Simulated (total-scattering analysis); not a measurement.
# Pair distribution function of liquid CdTe

Liquid CdTe at 1800 K, in a periodic box of 600 atoms; classical molecular dynamics, Stillinger-Weber II-VI potential (Zhou et al., Phys. Rev. B 88, 085309 (2013)). The density is 6.23 g/cm³, the mean pressure 3.5 GPa at fixed volume. All curves are averages over 8.4 ps. How it was made: 600 atoms placed at random at 6.23 g/cm³, melted at 2600 K for 8 ps, cooled at 50 K/ps. Whether it lies above its melting point isn't tested.

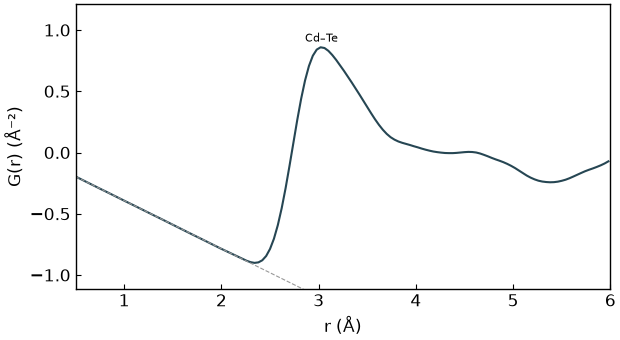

Here the peak at 3.03 Å comes mainly from Cd–Te pairs. Each Cd has 4.9 Te neighbours up to 4.04 Å, the first minimum of that pair's own function. At small r no two atoms meet, and G(r) follows −4πρ₀r (dashed) with ρ₀ = 0.0312 atoms per Å³. Measured curves are checked by that slope. The curve includes the broadening of a measurement up to Q = 20 Å⁻¹ with a Lorch window. It is the one for X-rays.

Values given without a source come from calculations.

Measured cost: 1.8 min on 1 thread of Arm Neoverse V1, shared host (LAMMPS, dynamics of 78784 steps in all, CdTe, 600 atoms).
